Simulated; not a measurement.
**Run report: C2H3ClSi, single-point calculation**

System: C2H3ClSi.
Method: RKS PBE-D4/def2-TZVPP.

The geometry comes from this level: PBE0-D4/def2-TZVP.

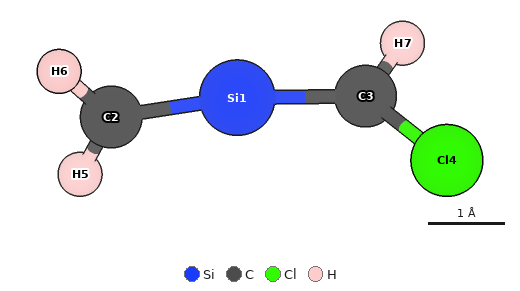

Fig. 1: The structure as given in the input (ball-and-stick view, seen at a tilt; atoms are numbered from 1 in the order of the input). Bond lengths as drawn: C–Cl 1.72 Å, C–H 1.08 Å and C–Si 1.69 to 1.70 Å.

## Input
```yaml
crystal:
  periodic: [false, false, false]
  atoms:
    - {symbol: Si, position_ang: [0.009271, 0.031817, 0.156295]}
    - {symbol: C, position_ang: [-0.748041, 1.500460, -0.186863]}
    - {symbol: C, position_ang: [0.865790, -1.438226, 0.191372]}
    - {symbol: Cl, position_ang: [0.154784, -2.991472, -0.043418]}
    - {symbol: H, position_ang: [-0.689690, 1.936299, -1.176433]}
    - {symbol: H, position_ang: [-1.281751, 2.047149, 0.578966]}
    - {symbol: H, position_ang: [1.892044, -1.465822, 0.535770]}
basis:
  gaussian: {orbitals: def2-TZVPP}
hamiltonian: {xc: pbe, dispersion: d4}
```

Hardware: 2 threads of AMD EPYC, 23 GiB of memory available, shared host.

Launch command:
```bash
dft run in.yaml --threads 2 --pin off --events-out ev --progress --plain --max-ram 4352MiB
```

## Output
```
Functional definition: PBE
  name "PBE"
  cite "Perdew, Burke & Ernzerhof, Phys. Rev. Lett. 77, 3865 (1996) doi:10.1103/PhysRevLett.77.3865"
  parent pbe
  parameter kappa = 0.804
  parameter beta = 0.06672455060314922
  exchange = pbe_x(kappa = kappa, mu = beta*pi^2/3)
  correlation = pbe_c(beta = beta)
1119 factors; their error is unknown
mean field evaluation 1: about -22488.9392 eV, gradient 9.1e1 eV
mean field evaluation 2: about -22446.5396 eV, gradient 1.3e2 eV
mean field evaluation 4: about -22508.5488 eV, gradient 1.4e1 eV
mean field evaluation 8: about -22509.1378 eV, gradient 1.9e-1 eV
mean field evaluation 16: about -22509.1079 eV, gradient 1.9e-4 eV
mean field -22509.10794582 eV, -827.1944597874 hartree, gradient 1.9e-5 eV, S^2 0.000000; 0 other end points of the search recorded, 0 dependent functions left out
reference -22509.10798394 eV, -827.1944611884 hartree; 23, 23 occupied and 165, 165 virtual orbitals, 1119 factors
Total energy: -22509.26978616 eV, -827.2004073104 hartree
```

## Results in brief

| quantity | value |
| --- | --- |
| outcome | converged |
| total energy | −22509.2698 eV |
| mean-field energy | −22509.1080 eV |
| dispersion energy | −0.1618 eV |
| SCF solution under orbital rotations | stable |
| wall time | 1.9 s (CPU time 3.4 s) |
| peak memory | 0.22 GiB |
